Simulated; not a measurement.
## NaTl: 7 runs along one coordinate

System: NaTl (4 atoms in the cell).
Method: Kohn-Sham DFT of a periodic cell, PBEsol, all-electron LAPW, scalar-relativistic, no spin polarisation.

The 7 runs differ only in the geometry, by an even scaling of the cell at fixed fractional positions. The structure derives from an entry of the Crystallography Open Database.

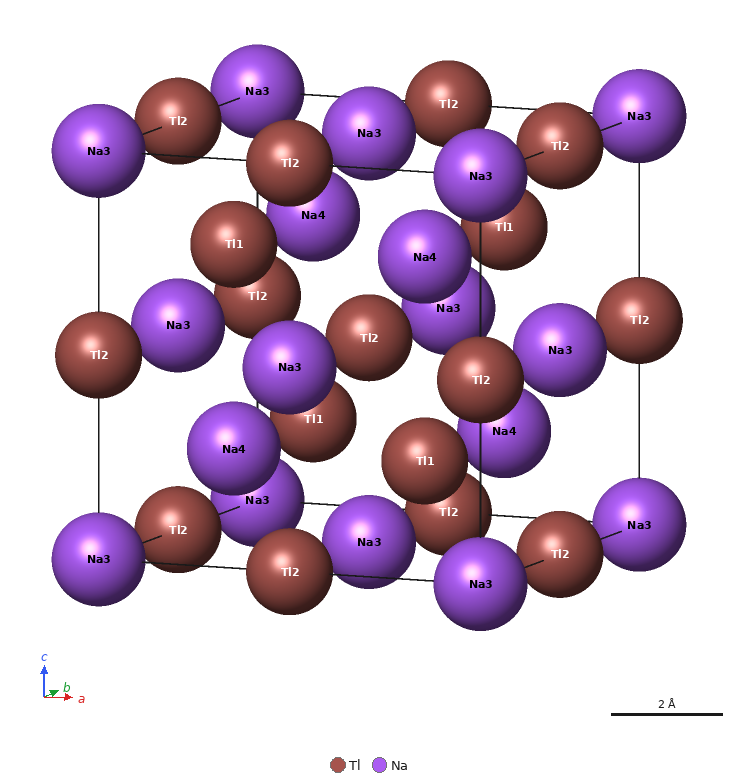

Figure 1. The structure of run 4 (spheres-only view of the cell 4 times as large as that of the calculation, set on its symmetry axes, seen slightly off an axis; atoms are numbered from 1 in the order of the input).

### Input of run 4
```yaml
crystal:
  lattice:
    - [0.0, 3.731, 3.731]
    - [3.731, 0.0, 3.731]
    - [3.731, 3.731, 0.0]
  atoms:
    - { symbol: Tl, position: [0.75, 0.75, 0.75] }
    - { symbol: Tl, position: [0.5, 0.5, 0.5] }
    - { symbol: Na, position: [0.0, 0.0, 0.0] }
    - { symbol: Na, position: [0.25, 0.25, 0.25] }
kpoints:
  mp_grid: { grid: [6, 6, 6] }
scf:
  occupations: { method: fermi_dirac, width: 0.05 }
hamiltonian:
  xc: pbesol
  pseudopotentials: { kind: all_electron, lapw: { basis_error: 0.001 } }
output:
  forces: true
  stress: true
  eigenvalues: true
```

Command:
```bash
dft run input.yaml --threads 2 --pin off --max-ram 8192MiB --backend cpu --events-out ev --progress --plain --runs-dir out
```

Run 6 differs from it as follows:
```diff
-    - [0.0, 3.731, 3.731]
-    - [3.731, 0.0, 3.731]
-    - [3.731, 3.731, 0.0]
+    - [0.0, 3.7800977357, 3.7800977357]
+    - [3.7800977357, 0.0, 3.7800977357]
+    - [3.7800977357, 3.7800977357, 0.0]
```

### Results, with one run withheld

| run | volume per atom (Å³) | free energy per atom, from the lowest run given (meV) | pressure (GPa) |
| --- | --- | --- | --- |
| 1 | 24.410 | 9.69 | 1.92 |
| 2 | 24.930 | 4.55 | 1.27 |
| 3 | 25.449 | 1.40 | 0.69 |
| 4 | 25.968 | 0.00 | 0.18 |
| 5 | 26.488 | 0.15 | −0.26 |
| 6 | 27.007 | ? | ? |
| 7 | 27.527 | 4.36 | −1.01 |

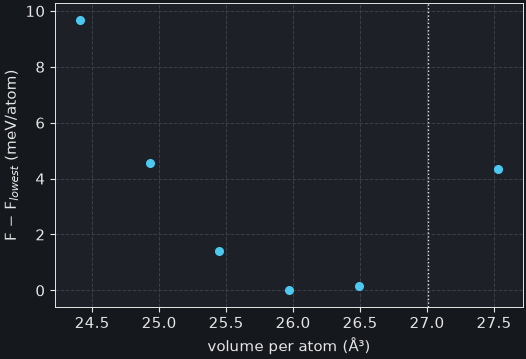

Figure 2. Free energy per atom of the runs given; the dotted line marks run 6.

What should run 6 give?

A cubic polynomial in V^(−2/3) (the Birch–Murnaghan form), fitted to the 6 runs given, misses them by under 0.01 meV per atom. With x = V^(−2/3) − 0.11464 Å⁻², it reads F = 0.35978 + 791.52 x + 3.3273e+05 x² + 1.9601e+06 x³ (meV per atom). At run 6 it gives 1.65 meV per atom, and the run itself gives 1.66. The slope of the fit gives a pressure −dF/dV of −0.66 GPa there, and the run prints −0.66 GPa. The fit has its minimum at 26.174 Å³ per atom, where V d²F/dV² gives 22.8 GPa: the bulk modulus at this level, since symmetry fixes the shape and the positions.

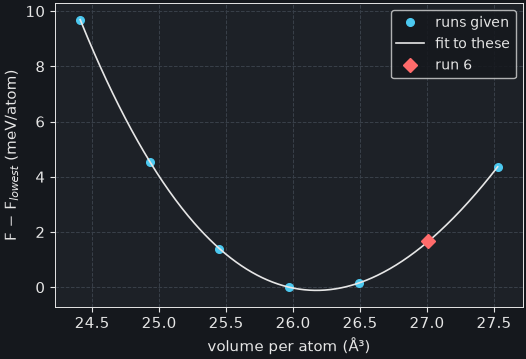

Figure 3. The fit and the withheld run.

### Output, shortened to warnings, some set-up lines, iterations and results (run 6)
```
Basis set: ecut = 184.47719397275873 eV, 609 PW (Γ), exchange–correlation at level 2
Symmetry: 48 space group operations
k-points: 16 of 216
Initial density: superposition of atomic densities (chi_scale 0.1, normalization cell, long waves kept (reshape's long-wave potential 0.00 eV rms))
[...]
SCF iter   1: F=—  HF=-1110075.279872 eV  |F-HF|=—  |Δ(HF+E_count)|=         —  Δρ=7.61e-3  dr2=1.38e-1  ethr=1.57e-4  ⟨swp⟩=2.9  Hψ=5292  notcnv=0
SCF iter   2: F=—  HF=-1110075.174689 eV  |F-HF|=—  |Δ(HF+E_count)|=   1.05e-1  Δρ=5.06e-3  dr2=8.84e-2  ethr=1.57e-4  ⟨swp⟩=2.0  Hψ=2539  notcnv=0
SCF iter   3: F=—  HF=-1110075.151447 eV  |F-HF|=—  |Δ(HF+E_count)|=   2.32e-2  Δρ=2.99e-3  dr2=2.99e-2  ethr=1.00e-4  ⟨swp⟩=2.0  Hψ=2527  notcnv=0
SCF iter   4: F=—  HF=-1110075.143630 eV  |F-HF|=—  |Δ(HF+E_count)|=         —  Δρ=6.57e-4  dr2=1.33e-3  ethr=1.51e-6  ⟨swp⟩=2.0  Hψ=4328  notcnv=0
SCF iter   5: F=—  HF=-1110075.143226 eV  |F-HF|=—  |Δ(HF+E_count)|=   4.03e-4  Δρ=2.45e-4  dr2=1.15e-4  ethr=1.51e-6  ⟨swp⟩=2.0  Hψ=2525  notcnv=0
SCF iter   6: F=—  HF=-1110075.143189 eV  |F-HF|=—  |Δ(HF+E_count)|=   3.75e-5  Δρ=6.79e-5  dr2=8.48e-6  ethr=1.31e-7  ⟨swp⟩=2.0  Hψ=2525  notcnv=0
SCF iter   7: F=—  HF=-1110075.143185 eV  |F-HF|=—  |Δ(HF+E_count)|=   4.13e-6  Δρ=3.56e-5  dr2=1.92e-6  ethr=9.64e-9  ⟨swp⟩=2.0  Hψ=2525  notcnv=0
SCF iter   8: F=—  HF=-1110075.143185 eV  |F-HF|=—  |Δ(HF+E_count)|=   4.75e-7  Δρ=8.45e-6  dr2=1.11e-7  ethr=2.19e-9  ⟨swp⟩=2.2  Hψ=2530  notcnv=0
SCF iter   9: F=-1110075.143185 eV  HF=-1110075.143185 eV  |F-HF|=6.98e-10  |Δ(HF+E_count)|=   1.61e-8  Δρ=9.01e-7  dr2=1.38e-9  ethr=1.26e-10  ⟨swp⟩=2.4  Hψ=2533  notcnv=0
SCF 1 converged in 9 iterations: F = -1110075.143185 eV  dr2 = 1.38e-9
SCF converged after 9 iterations
Free energy (F): -1110075.143185 eV
Harris-Foulkes:  -1110075.143185 eV  (|F-HF|=6.98e-10)
Internal energy: -1110075.132111 eV  (E = F + TS)
E sigma→0 (E₀):  -1110075.137648 eV
Entropy (-TS):   -0.011074 eV (-2.768 meV/atom)
Fermi energy:    9.798978 eV
--- Per-component energies (eV) ---
  E_band       = -4360.349669
  E_kinetic    = 1273445.259400
  E_xc         = -21175.471538
  E_electrostatic = -2362344.919973  (all electrons and nuclei)
  E_smearing   = -0.011074  (= −TS)
  E_closure    = 0.000000  (closes the sum)
  E_atoms      = -1110066.611724  (free atoms, spherical and without spin; not in F)
  Σ components = -1110075.143185   (vs F -1110075.143185, Δ=0.00e0)
  Basis errors (estimates in eV, not in F): energy 1.4e-4 per atom: plane waves 1.2e-4 (6.1e-5 summed), levels above the bands 1.1e-53, relativity 1.3e-8, radial functions 2.5e-5, core shells 2.5e-8; eigenvalues (radial functions only) 1.7e-6; not estimated: angular momenta, meshes, grids; target …
--- Forces (eV/Å), atoms counted from 1 ---
  atom   1  Tl     0.00000000     0.00000000     0.00000000
  atom   2  Tl    -0.00000000     0.00000000     0.00000000
  atom   3  Na     0.00000000    -0.00000000     0.00000000
  atom   4  Na    -0.00000000    -0.00000000     0.00000000
  max |Σ_I F_I| component: 1.59e-17 eV/Å
--- Stress (GPa, compression-positive) ---
       -0.657788       0.000000      -0.000000
        0.000000      -0.657788      -0.000000
       -0.000000      -0.000000      -0.657788
  P = ⅓ Tr σ = -0.6578 GPa (-6.578 kbar)
```

Notes: Spin–orbit coupling is left out, which matters for Tl.

Timing: 7 timed runs behind this (PBEsol single point; inputs of 4 atoms) needed 6.6 to 7 s of wall time each (median 6.8 s), on 2 threads of Arm Neoverse V2. The hosts were shared with other jobs. The program was a development build.
